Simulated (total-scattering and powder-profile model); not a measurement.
# Thermal motion in the pair distribution function of MgCl₂

MgCl₂, tetragonal, space group P4̄m2 (No. 115); a = 3.933 Å and c = 5.664 Å (computed by DFT). G(r) was computed for X-rays from the same positions with three strengths of thermal motion, and cut at Q = 25 Å⁻¹.

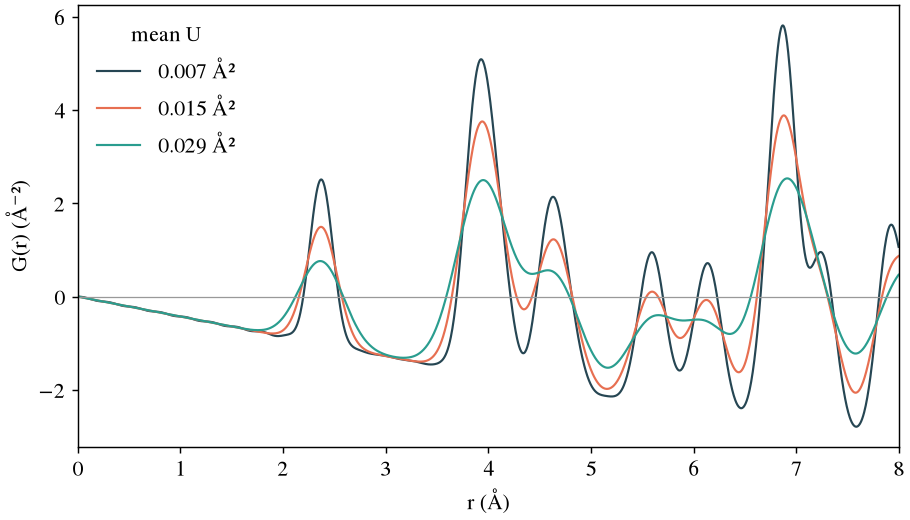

The highest peak shown, at 6.87 Å, sinks from 5.8 to 2.5 Å⁻² as the mean square displacement of the atoms (along one direction) goes from 0.007 to 0.029 Å². A pair's distance spreads by the displacements of both atoms, so its peak has the variance Uᵢ + Uⱼ; the number of pairs, and with it the area, stays. The model lets near neighbours move partly together, which keeps the first peaks sharper than the far ones. MgCl₂ normally takes another structure (R3̄m).
